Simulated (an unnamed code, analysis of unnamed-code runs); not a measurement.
# Mn_B (0) in a 64-atom cell of BP (F-43m)

How does the lattice of BP (F-43m) respond to Mn_B at charge 0, and which states lie at the filling edge? The model is a cell of 64 host atoms with 1 B taken out and 1 Mn put in.

Program: the unnamed code. Level of theory: plane-wave PAW DFT, PBE+U (2 eV); relaxation and single points of a defect supercell. Results are calculated unless marked as measured.

## (1) Starting point

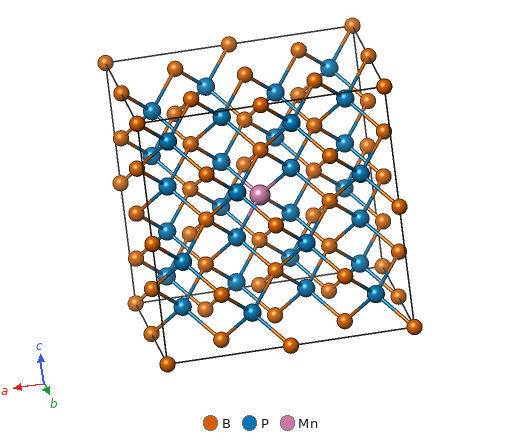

Start, viewed from a free direction; boron orange, phosphorus blue, manganese pink. Bonds to atoms that aren't drawn are left out. Some periodic images of atoms are drawn too.

The cell holds 64 atoms: 31 B, 32 P and 1 Mn. Cell: a = 9.097 Å, b = 9.097 Å, c = 9.097 Å, α = 90.0°, β = 90.0°, γ = 90.0°. It derives from BP (space group F-43m). Nearest the centre at fractional (0.500, 0.500, 0.500): Mn57 at 0.00 Å, P31 at 1.97 Å, P53 at 1.97 Å, P8 at 1.97 Å, P46 at 1.97 Å, B28 at 3.22 Å, B19 at 3.22 Å, B12 at 3.22 Å.

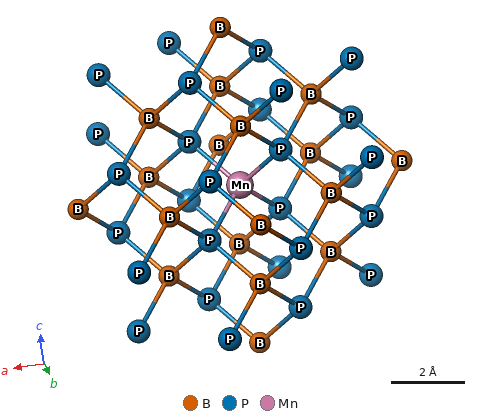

The atoms within 5 Å of the centre.

The host's dielectric constants go in as inputs: 9.16 for the electrons alone, 9.26 with the ions, computed on the host (DFPT, PBE).

The cell's shortest repeat is 9.1 Å.

The total moment is held at 4 μB.

## (2) Geometry, PBE+U (2 eV)

Random displacements of about 0.05 Å break the site symmetry at the start, so that the relaxation can reach a distorted minimum if there is one. Forces are taken at the zone centre alone. The moment is locked at 4 μB to get this spin state; other moments, where tried, are runs of their own.

q0_M4.relax_smeared/input.yaml reads:

```yaml
crystal:
  lattice:
    - [9.09680938, 0.0, 0.0]
    - [0.0, 0.0, -9.09680938]
    - [0.0, 9.09680938, 0.0]
  atoms:
    - { symbol: B, position: [0.0, 0.0, 0.0] }
    - { symbol: B, position: [0.0, 0.25, 0.25] }
    - { symbol: B, position: [0.25, 0.0, 0.25] }
    - { symbol: B, position: [0.25, 0.25, 0.0] }
    - { symbol: P, position: [0.125, 0.125, 0.375] }
    - { symbol: P, position: [0.125, 0.375, 0.125] }
    - { symbol: P, position: [0.375, 0.125, 0.125] }
    - { symbol: P, position: [0.375, 0.375, 0.375] }
    - { symbol: B, position: [0.0, 0.0, 0.5] }
    - { symbol: B, position: [0.0, 0.25, 0.75] }
    - { symbol: B, position: [0.25, 0.0, 0.75] }
    - { symbol: B, position: [0.25, 0.25, 0.5] }
    - { symbol: P, position: [0.125, 0.125, 0.875] }
    - { symbol: P, position: [0.125, 0.375, 0.625] }
    - { symbol: P, position: [0.375, 0.125, 0.625] }
    - { symbol: P, position: [0.375, 0.375, 0.875] }
    - { symbol: B, position: [0.0, 0.5, 0.0] }
    - { symbol: B, position: [0.0, 0.75, 0.25] }
    - { symbol: B, position: [0.25, 0.5, 0.25] }
    - { symbol: B, position: [0.25, 0.75, 0.0] }
    - { symbol: P, position: [0.125, 0.625, 0.375] }
    - { symbol: P, position: [0.125, 0.875, 0.125] }
    - { symbol: P, position: [0.375, 0.625, 0.125] }
    - { symbol: P, position: [0.375, 0.875, 0.375] }
    - { symbol: B, position: [0.0, 0.5, 0.5] }
    - { symbol: B, position: [0.0, 0.75, 0.75] }
    - { symbol: B, position: [0.25, 0.5, 0.75] }
    - { symbol: B, position: [0.25, 0.75, 0.5] }
    - { symbol: P, position: [0.125, 0.625, 0.875] }
    - { symbol: P, position: [0.125, 0.875, 0.625] }
    - { symbol: P, position: [0.375, 0.625, 0.625] }
    - { symbol: P, position: [0.375, 0.875, 0.875] }
    - { symbol: B, position: [0.5, 0.0, 0.0] }
    - { symbol: B, position: [0.5, 0.25, 0.25] }
    - { symbol: B, position: [0.75, 0.0, 0.25] }
    - { symbol: B, position: [0.75, 0.25, 0.0] }
    - { symbol: P, position: [0.625, 0.125, 0.375] }
    - { symbol: P, position: [0.625, 0.375, 0.125] }
    - { symbol: P, position: [0.875, 0.125, 0.125] }
    - { symbol: P, position: [0.875, 0.375, 0.375] }
    - { symbol: B, position: [0.5, 0.0, 0.5] }
    - { symbol: B, position: [0.5, 0.25, 0.75] }
    - { symbol: B, position: [0.75, 0.0, 0.75] }
    - { symbol: B, position: [0.75, 0.25, 0.5] }
    - { symbol: P, position: [0.625, 0.125, 0.875] }
    - { symbol: P, position: [0.625, 0.375, 0.625] }
    - { symbol: P, position: [0.875, 0.125, 0.625] }
    - { symbol: P, position: [0.875, 0.375, 0.875] }
    - { symbol: B, position: [0.5, 0.5, 0.0] }
    - { symbol: B, position: [0.5, 0.75, 0.25] }
    - { symbol: B, position: [0.75, 0.5, 0.25] }
    - { symbol: B, position: [0.75, 0.75, 0.0] }
    - { symbol: P, position: [0.625, 0.625, 0.375] }
    - { symbol: P, position: [0.625, 0.875, 0.125] }
    - { symbol: P, position: [0.875, 0.625, 0.125] }
    - { symbol: P, position: [0.875, 0.875, 0.375] }
    - { symbol: Mn, position: [0.5, 0.5, 0.5], spin: 4.0 }
    - { symbol: B, position: [0.5, 0.75, 0.75] }
    - { symbol: B, position: [0.75, 0.5, 0.75] }
    - { symbol: B, position: [0.75, 0.75, 0.5] }
    - { symbol: P, position: [0.625, 0.625, 0.875] }
    - { symbol: P, position: [0.625, 0.875, 0.625] }
    - { symbol: P, position: [0.875, 0.625, 0.625] }
    - { symbol: P, position: [0.875, 0.875, 0.875] }
  host:
    repeats: [2, 2, 2]
    atoms:
      - { symbol: B, position: [0.0, 0.0, 0.0] }
      - { symbol: B, position: [0.0, 0.5, 0.5] }
      # ... 6 more atoms of the perfect host
basis:
  ecutwfc: 420
  xc_grid: 2
hamiltonian:
  xc: pbe
  hubbard: { sites: [{ species: Mn, l: d, u_eff: 2.0 }] }
kpoints:
  mp_grid: { grid: [1, 1, 1] }
magnetization:
  spin_polarized: true
  initial_magnetization: 4
  spin_locking: { lock_magnetization: hard }
scf:
  occupations: { method: fermi_dirac, width: 0.01 }
  max_iter: 100
output:
  forces: true
  charged_corrections:
    epsilon: 9.16
    static_epsilon: 9.26
    defect_position: [0.5, 0.5, 0.5]
relax:
  f_tol: 0.01
  max_steps: 80
  random_displacement: { amplitude: 0.05, seed: 6220 }
checkpoint:
  write: "../q0_M4.relax_smeared.run"
  compress: false
  write_wavefunctions: true
  write_every: 100000
```

Run with:

```
$ dft run input.yaml --threads 4 --pin off --max-ram 7536MiB --backend cpu --events-out ev --progress --plain --runs-dir out
```

Numbers of over 12 decimals in the logs are rounded to 6 here.

Log:

```text
[... repeated set-up lines and file paths are left out, and long positions are rounded to six places ...]
B: projections on atomic orbitals take those of the free atom [He] 2s2 2p1, of charge +0.00 (hamiltonian.pseudopotentials.projection_atoms); the dataset's partial waves leave at most 3.0e-9 of an orbital's norm unspanned inside its sphere
P: projections on atomic orbitals take those of the free atom [Ne] 3s2 3p3, of charge +0.00 (hamiltonian.pseudopotentials.projection_atoms); the dataset's partial waves leave at most 1.0e-7 of an orbital's norm unspanned inside its sphere
Mn: projections on atomic orbitals take those of the free atom [Ne] 3s2 3p6 3d5 4s2, of charge +0.00 (hamiltonian.pseudopotentials.projection_atoms); the dataset's partial waves leave at most 9.0e-7 of an orbital's norm unspanned inside its sphere
Engine: dft, aarch64-unknown-linux-gnu
Pseudopotentials: kind: paw
Pseudopotential: B, paw, valence charge 3, recommended cutoff 420 eV (normal), B.paw
Pseudopotential: P, paw, valence charge 5, recommended cutoff 420 eV (normal), P.paw
Pseudopotential: Mn, paw, valence charge 15, recommended cutoff 420 eV (normal), Mn.paw
Functional definition: PBE
  parameter kappa = 0.804
  parameter beta = 0.066725
  exchange = pbe_x(kappa = kappa, mu = beta*pi^2/3)
  correlation = pbe_c(beta = beta)
Crystal: 64 atoms, lattice volume = 752.779 Å³
Basis set: ecut = 420 eV, 14771 PW (Γ), exchange–correlation on 128×128×128 points (8 copies of the dense FFT grid, shifted against one another)
Bands: 200, of which v1, the nominal top of the filled ones, is band 134 counted from 1 (133 counted from 0)
Symmetry: 1 space group operations
k-points: 1
Non-local potential: B, projectors of the file, l = 0: 2, l = 1: 2, l = 2: 1
Non-local potential: P, projectors of the file, l = 0: 2, l = 1: 2, l = 2: 2
Non-local potential: Mn, projectors of the file, l = 0: 3, l = 1: 2, l = 2: 3, l = 3: 1
PAW form: soft (Blöchl's): semilocal exchange-correlation on the pseudo side does not see the compensation charge
PAW one-centre angular grid: B, 110 points (default); XC on 64 Gauss nodes
PAW one-centre angular grid: P, 110 points (default); XC on 64 Gauss nodes
PAW one-centre angular grid: Mn, 590 points (default); XC on 64 Gauss nodes
Initial density: superposition of atomic densities (chi_scale 0.1, normalization cell, long waves kept (reshape's long-wave potential 0.22 eV rms))
Starting moments: Σ|m| = 4 μB on 1 of 64 sites
Initial wavefunctions: pseudopotential atomic-orbital guess
Functional: x = pbe(κ = 0.804, μ = 0.219515), c = pbe(β = 0.066725)
SCF iter   1: F=—  HF=-32961.159550 eV  |F-HF|=—  |Δ(HF+E_count)|=         —  Δρ=9.65e-2 (↑4.78e-2 ↓9.65e-2)  dr2=2.19e2  dr2_m=8.63e0  M=4.000 μB ∫|m|=4.009 μB  β_m=0.30  ethr=3.10e-3  ⟨swp⟩=8.0  Hψ=1970  notcnv=0  defer=48
preconditioner: auto → Resta (q_TF=auto, 2.297 Å⁻¹)  ε∞=5.1  [insulator: Δε(μ)=0.067 eV  Ē_g=10.717 eV  σ=0.010 eV  W_gap=0.93  n_scr=170 (ndim 8)  ℏωp=21.8 eV  f_vac=0.000  D(μ)=6.91/eV (n_scr^D=26)  ε∞_Penn≈5.1]
spin=Collinear: Resta preconditioning applied to the charge; magnetization (m = ρ↑ − ρ↓) channel mixes plain (no charge-response kernel on spin).
SCF iter   2: F=—  HF=-32942.809724 eV  |F-HF|=—  |Δ(HF+E_count)|=    1.83e1  Δρ=7.07e-2 (↑7.07e-2 ↓4.19e-2)  dr2=9.34e1  dr2_m=2.38e0  M=4.000 μB ∫|m|=4.121 μB  β_m=0.28  ethr=3.10e-3  ⟨swp⟩=4.5  Hψ=836  notcnv=0  defer=110
SCF iter   3: F=—  HF=-32932.676637 eV  |F-HF|=—  |Δ(HF+E_count)|=    1.01e1  Δρ=3.37e-2 (↑2.46e-2 ↓3.37e-2)  dr2=3.43e1  dr2_m=9.27e-1  M=4.000 μB ∫|m|=4.143 μB  β_m=0.35  ethr=3.10e-3  ⟨swp⟩=4.5  Hψ=770  notcnv=0  defer=114
SCF iter   4: F=—  HF=-32927.795191 eV  |F-HF|=—  |Δ(HF+E_count)|=    4.88e0  Δρ=1.53e-2 (↑1.28e-2 ↓1.53e-2)  dr2=5.56e0  dr2_m=9.93e-2  M=4.000 μB ∫|m|=4.278 μB  β_m=0.46  ethr=3.10e-3  ⟨swp⟩=3.0  Hψ=750  notcnv=0  defer=117
SCF iter   5: F=—  HF=-32927.029399 eV  |F-HF|=—  |Δ(HF+E_count)|=   7.66e-1  Δρ=7.20e-3 (↑7.20e-3 ↓7.17e-3)  dr2=1.47e0  dr2_m=3.12e-2  M=4.000 μB ∫|m|=4.362 μB  β_m=0.54  ethr=2.08e-3  ⟨swp⟩=3.0  Hψ=493  notcnv=0  defer=117
SCF iter   6: F=—  HF=-32926.908288 eV  |F-HF|=—  |Δ(HF+E_count)|=   1.21e-1  Δρ=2.58e-3 (↑2.08e-3 ↓2.58e-3)  dr2=7.17e-2  dr2_m=2.37e-2  M=4.000 μB ∫|m|=4.400 μB  β_m=0.77  ethr=5.47e-4  ⟨swp⟩=3.5  Hψ=698  notcnv=0  defer=117
SCF iter   7: F=—  HF=-32926.945540 eV  |F-HF|=—  |Δ(HF+E_count)|=   3.73e-2  Δρ=1.72e-3 (↑1.72e-3 ↓7.55e-4)  dr2=2.64e-2  dr2_m=7.75e-3  M=4.000 μB ∫|m|=4.389 μB  β_m=0.88  ethr=2.68e-5  ⟨swp⟩=4.0  Hψ=533  notcnv=0  defer=117
SCF iter   8: F=—  HF=-32926.952924 eV  |F-HF|=—  |Δ(HF+E_count)|=   7.38e-3  Δρ=6.21e-4 (↑6.21e-4 ↓5.20e-4)  dr2=1.41e-2  dr2_m=7.87e-4  M=4.000 μB ∫|m|=4.371 μB  β_m=0.94  ethr=9.86e-6  ⟨swp⟩=2.5  Hψ=577  notcnv=0  defer=117
SCF iter   9: F=—  HF=-32926.953840 eV  |F-HF|=—  |Δ(HF+E_count)|=   9.16e-4  Δρ=5.24e-4 (↑3.26e-4 ↓5.24e-4)  dr2=9.32e-3  dr2_m=2.52e-4  M=4.000 μB ∫|m|=4.363 μB  β_m=0.97  ethr=5.28e-6  ⟨swp⟩=2.5  Hψ=344  notcnv=0  defer=117
SCF iter  10: F=—  HF=-32926.954222 eV  |F-HF|=—  |Δ(HF+E_count)|=   3.83e-4  Δρ=2.02e-4 (↑1.12e-4 ↓2.02e-4)  dr2=3.41e-4  dr2_m=1.38e-4  M=4.000 μB ∫|m|=4.359 μB  β_m=0.99  ethr=3.48e-6  ⟨swp⟩=3.0  Hψ=382  notcnv=0  defer=117
SCF iter  11: F=—  HF=-32926.954429 eV  |F-HF|=—  |Δ(HF+E_count)|=   2.06e-4  Δρ=5.70e-5 (↑5.70e-5 ↓4.85e-5)  dr2=1.15e-4  dr2_m=2.02e-6  M=4.000 μB ∫|m|=4.362 μB  β_m=0.90  ethr=1.27e-7  ⟨swp⟩=2.0  Hψ=676  notcnv=0  defer=117
SCF iter  12: F=—  HF=-32926.954425 eV  |F-HF|=—  |Δ(HF+E_count)|=   4.05e-6  Δρ=1.29e-5 (↑1.29e-5 ↓1.20e-5)  dr2=4.10e-6  dr2_m=3.10e-7  M=4.000 μB ∫|m|=4.362 μB  β_m=0.94  ethr=4.28e-8  ⟨swp⟩=2.5  Hψ=469  notcnv=0  defer=117
SCF iter  13: F=—  HF=-32926.954426 eV  |F-HF|=—  |Δ(HF+E_count)|=   9.63e-7  Δρ=9.92e-6 (↑9.92e-6 ↓9.59e-6)  dr2=3.01e-6  dr2_m=5.42e-8  M=4.000 μB ∫|m|=4.362 μB  β_m=0.93  ethr=9.33e-10  ⟨swp⟩=4.0  Hψ=1212  notcnv=0
SCF iter  14: F=-32926.954426 eV  HF=-32926.954426 eV  |F-HF|=1.14e-7  |Δ(HF+E_count)|=   1.07e-7  Δρ=2.67e-6 (↑2.34e-6 ↓2.67e-6)  dr2=1.56e-7  dr2_m=1.60e-8  M=4.000 μB ∫|m|=4.362 μB  ethr=9.33e-10  ⟨swp⟩=3.0  Hψ=944  notcnv=0
SCF 1 converged in 14 iterations: F = -32926.954426 eV  dr2 = 1.56e-7
  greatest PAW one-centre occupation: 1.003 electrons in one spin orbital (limit 2), on the Mn atom at site 56 (counted from 0), in its partial waves of l = 1
relax step   1: F+E_penalty+E_count = -32926.95442554 eV  Δ(F+E_penalty+E_count) = +0.000e0 eV  max|allowed force component| = 3.991e0 eV/Å  Δτ_max = 0.0000 Å  (14 SCF iters, dr2 threshold 2.50e-6 eV, accepted)
[... the SCF cycles and remarks between the steps are left out from here to the last step ...]
relax step   2: F+E_penalty+E_count = -32930.12694379 eV  Δ(F+E_penalty+E_count) = -3.173e0 eV  max|allowed force component| = 1.135e0 eV/Å  Δτ_max = 0.1955 Å  (8 SCF iters, dr2 threshold 1.00e-4 eV, accepted)
relax step   3: F+E_penalty+E_count = -32930.60268348 eV  Δ(F+E_penalty+E_count) = -4.757e-1 eV  max|allowed force component| = 1.895e-1 eV/Å  Δτ_max = 0.0749 Å  (7 SCF iters, dr2 threshold 8.05e-5 eV, accepted)
relax step   4: F+E_penalty+E_count = -32930.54143688 eV  Δ(F+E_penalty+E_count) = +6.125e-2 eV  max|allowed force component| = 6.287e-1 eV/Å  Δτ_max = 0.0863 Å  (7 SCF iters, dr2 threshold 2.24e-6 eV, rejected (line search))
relax step   5: F+E_penalty+E_count = -32930.61384474 eV  Δ(F+E_penalty+E_count) = -1.116e-2 eV  max|allowed force component| = 3.760e-2 eV/Å  Δτ_max = 0.0208 Å  (8 SCF iters, accepted)
relax step   6: F+E_penalty+E_count = -32930.61482715 eV  Δ(F+E_penalty+E_count) = -9.824e-4 eV  max|allowed force component| = 2.985e-2 eV/Å  Δτ_max = 0.0054 Å  (7 SCF iters, accepted)
relax step   7: F+E_penalty+E_count = -32930.61103029 eV  Δ(F+E_penalty+E_count) = +3.797e-3 eV  max|allowed force component| = 1.102e-1 eV/Å  Δτ_max = 0.0220 Å  (8 SCF iters, rejected (line search))
relax step   8: F+E_penalty+E_count = -32930.61560597 eV  Δ(F+E_penalty+E_count) = -7.788e-4 eV  max|allowed force component| = 1.382e-2 eV/Å  Δτ_max = 0.0107 Å  (8 SCF iters, accepted)
relax step   9: F+E_penalty+E_count = -32930.61582854 eV  Δ(F+E_penalty+E_count) = -2.226e-4 eV  max|allowed force component| = 1.105e-2 eV/Å  Δτ_max = 0.0080 Å  (7 SCF iters, accepted)
relax step  10: F+E_penalty+E_count = -32930.61548080 eV  Δ(F+E_penalty+E_count) = +3.477e-4 eV  max|allowed force component| = 3.916e-2 eV/Å  Δτ_max = 0.0053 Å  (6 SCF iters, rejected (line search))
SCF iter   1: F=—  HF=-32930.615197 eV  |F-HF|=—  |Δ(HF+E_count)|=         —  Δρ=1.83e-4 (↑1.50e-4 ↓1.83e-4)  dr2=4.60e-4  dr2_m=6.36e-5  M=4.000 μB ∫|m|=4.658 μB  β_m=0.30  ethr=1.73e-6  ⟨swp⟩=5.5  Hψ=1031  notcnv=0  defer=115
SCF iter   2: F=—  HF=-32930.615909 eV  |F-HF|=—  |Δ(HF+E_count)|=   7.12e-4  Δρ=1.30e-4 (↑1.06e-4 ↓1.30e-4)  dr2=1.94e-4  dr2_m=3.27e-5  M=4.000 μB ∫|m|=4.658 μB  β_m=0.60  ethr=1.71e-7  ⟨swp⟩=1.5  Hψ=463  notcnv=0  defer=115
SCF iter   3: F=—  HF=-32930.615926 eV  |F-HF|=—  |Δ(HF+E_count)|=   1.75e-5  Δρ=8.39e-5 (↑8.39e-5 ↓6.92e-5)  dr2=1.97e-4  dr2_m=1.95e-6  M=4.000 μB ∫|m|=4.658 μB  β_m=0.45  ethr=7.23e-8  ⟨swp⟩=2.0  Hψ=562  notcnv=0  defer=115
SCF iter   4: F=—  HF=-32930.615908 eV  |F-HF|=—  |Δ(HF+E_count)|=   1.79e-5  Δρ=1.99e-5 (↑1.60e-5 ↓1.99e-5)  dr2=8.19e-6  dr2_m=4.66e-7  M=4.000 μB ∫|m|=4.659 μB  β_m=0.52  ethr=7.23e-8  ⟨swp⟩=2.0  Hψ=559  notcnv=0  defer=115
SCF iter   5: F=—  HF=-32930.615908 eV  |F-HF|=—  |Δ(HF+E_count)|=   3.35e-7  Δρ=5.54e-6 (↑3.38e-6 ↓5.54e-6)  dr2=2.61e-7  dr2_m=7.61e-8  M=4.000 μB ∫|m|=4.659 μB  β_m=0.73  ethr=3.06e-9  ⟨swp⟩=2.5  Hψ=553  notcnv=0  defer=115
SCF iter   6: F=-32930.615909 eV  HF=-32930.615909 eV  |F-HF|=1.17e-8  |Δ(HF+E_count)|=   2.18e-7  Δρ=1.75e-6 (↑1.75e-6 ↓1.64e-6)  dr2=2.02e-8  dr2_m=1.47e-8  M=4.000 μB ∫|m|=4.659 μB  ethr=3.73e-11  ⟨swp⟩=4.5  Hψ=1213  notcnv=0
SCF 11 converged in 6 iterations: F = -32930.615909 eV  dr2 = 2.02e-8
relax step  11: F+E_penalty+E_count = -32930.61590863 eV  Δ(F+E_penalty+E_count) = -8.009e-5 eV  max|allowed force component| = 4.317e-3 eV/Å  Δτ_max = 0.0026 Å  (6 SCF iters, accepted)
NSCF: frozen V_eff on 1 k-points
the band table was solved once a step of the walk had ended and its energy, with any forces and stress, was formed, with the checks that follow a solve (1615 applications of the Hamiltonian). They found nothing against the state; [...]
SCF converged after 6 iterations
Stability checked in part: among states of this total moment the steps that led to this state did not find it unstable. No probe was made; neither looks for a lower state of another moment (fixed_total_moment; see scf.lower_state_search)
Magnetization: 4.0000 μB (136.0000 up, 132.0000 down)
Absolute magnetization: 4.6667 μB (∫|ρ↑−ρ↓|, with the PAW one-centre terms)
Spin contamination: 0.2756 ħ² per cell (⟨S²⟩ above its minimum at these occupations)
Per-site moments (μB) at R_I (Å): [(0.00162568, 0.813486), (-0.00221997, 0.811078), (-0.00395161, 0.811436), [... 61 left out ...]
Free energy (F): -32930.615909 eV
Harris-Foulkes:  -32930.615909 eV  (|F-HF|=1.17e-8)
Internal energy: -32930.615905 eV  (E = F + TS)
E sigma→0 (E₀):  -32930.615907 eV
Entropy (-TS):   -0.000003 eV (-0.000 meV/atom)
Fermi energy:    10.267136 (↑ 10.267136, ↓ 9.938002) eV
--- Per-component energies (eV) ---
  E_band       = 427.833351
  E_kinetic    = 4181.956920
  E_local      = -5323.315956  (includes V_loc(G=0)·N_el)
  E_nonlocal   = 1673.965547
  E_hartree    = 1927.999246
  E_xc         = -3122.292044
  E_vxc        = -3330.898234  (∫ρ·V_xc dr)
  E_hubbard    = 1.104424  (on-site DFT+U / exact-exchange correction)
  E_vhub       = -3.499153  (the Hubbard potential's part of the band-sum identity)
  E_paw        = -21959.468563  (= ΣΔE_a)
  E_vpaw       = -626.371863  (= ΣTr[D̂ρ^β])
  E_aug_tail   = 0.000001  (compensation charges beyond the density's cutoff)
  E_ewald      = -10310.565479
  E_smearing   = -0.000003  (= −TS)
  E_closure    = -0.000000  (closes the sum)
  Σ components = -32930.615909   (vs F -32930.615909, Δ=0.00e0)
--- Forces (eV/Å), atoms counted from 1 ---
  atom   1  B      0.00040936     0.00026199     0.00027004
  atom   2  B     -0.00101335    -0.00027154     0.00046858
  [... 5 atoms left out ...]
  atom   8  P      0.00405868     0.00335379    -0.00255689
  [... 3 atoms left out ...]
  atom  12  B      0.00070521    -0.00054479    -0.00165651
  [... 6 atoms left out ...]
  atom  19  B     -0.00023559     0.00053954     0.00128053
  [... 7 atoms left out ...]
  atom  27  B     -0.00091458     0.00030984    -0.00005062
  [... 3 atoms left out ...]
  atom  31  P      0.00028419    -0.00056269     0.00096990
  [... 10 atoms left out ...]
  atom  42  B     -0.00110205     0.00071655     0.00070192
  [... 1 atom left out ...]
  atom  44  B     -0.00024225    -0.00029554     0.00011278
  [... 1 atom left out ...]
  atom  46  P      0.00272161     0.00215292     0.00245201
  [... 6 atoms left out ...]
  atom  53  P      0.00153610    -0.00224783    -0.00027360
  [... 3 atoms left out ...]
  atom  57  Mn     0.00431788     0.00260743    -0.00259201
  [... 7 atoms left out ...]
  max |Σ_I F_I| component: 3.08e-5 eV/Å
--- Band table (eV) ---
  k-point 0 ↑: bands = ["-70.8587", "-39.6586", "-39.6433", "-39.6403", [... 192 left out ...] "15.9331", "15.9567", "15.9983", "16.0323"]
  k-point 0 ↓: bands = ["-67.3911", "-36.3101", "-36.3089", "-36.1346", [... 192 left out ...] "15.9657", "15.9862", "16.1283", "16.1284"]
Occupation matrices written to <dir>
--- The result so far, ahead of a search for a lower minimum behind the relaxation; the run's own can be another ---
--- Relaxed structure (11 steps of the walk, 8 accepted, 0 SCFs on fresh bases) ---
  F+E_penalty+E_count = -32930.61590863 eV   max|allowed force component| = 4.317e-3 eV/Å
  atoms:
    - { symbol: B, position: [-0.000215, -0.000539, 0.000553] }
    - { symbol: B, position: [-0.000147, 0.249086, 0.250291] }
    [... 5 atoms left out ...]
    - { symbol: P, position: [0.356655, 0.362422, 0.357403] }
    [... 3 atoms left out ...]
    - { symbol: B, position: [0.246314, 0.247502, 0.500367] }
    [... 6 atoms left out ...]
    - { symbol: B, position: [0.243191, 0.499832, 0.243949] }
    [... 7 atoms left out ...]
    - { symbol: B, position: [0.243308, 0.499091, 0.757046] }
    [... 3 atoms left out ...]
    - { symbol: P, position: [0.357059, 0.636129, 0.643505] }
    [... 10 atoms left out ...]
    - { symbol: B, position: [0.499954, 0.247805, 0.753760] }
    [... 1 atom left out ...]
    - { symbol: B, position: [0.753030, 0.247786, 0.500706] }
    [... 1 atom left out ...]
    - { symbol: P, position: [0.642316, 0.363240, 0.643024] }
    [... 6 atoms left out ...]
    - { symbol: P, position: [0.642605, 0.635958, 0.358006] }
    [... 3 atoms left out ...]
    - { symbol: Mn, position: [0.499079, 0.499349, 0.500109] }
    [... 71 atoms left out ...]
```

Wall time 78 s (4 threads of Arm Neoverse V2, shared host); peak memory 1.2 GiB.

(Part 1 of 2 ends here.)

[Logs are printed without paths, hosts, clocks, repeated set-up lines and the standing remarks that a program may print on its own settings, such as how far it seeks lower states.]

[Hosts, paths, dates, database ids (printed as entryN), source tags and the programs' standing remarks are cut or masked in the printed files.]

[A defect's name tells the site on which it was built; relaxed atoms can leave that site.]

[For some hosts the program warned that the k-mesh of the response run may be too coarse for force constants and the static dielectric constant; such warnings are not shown here.]
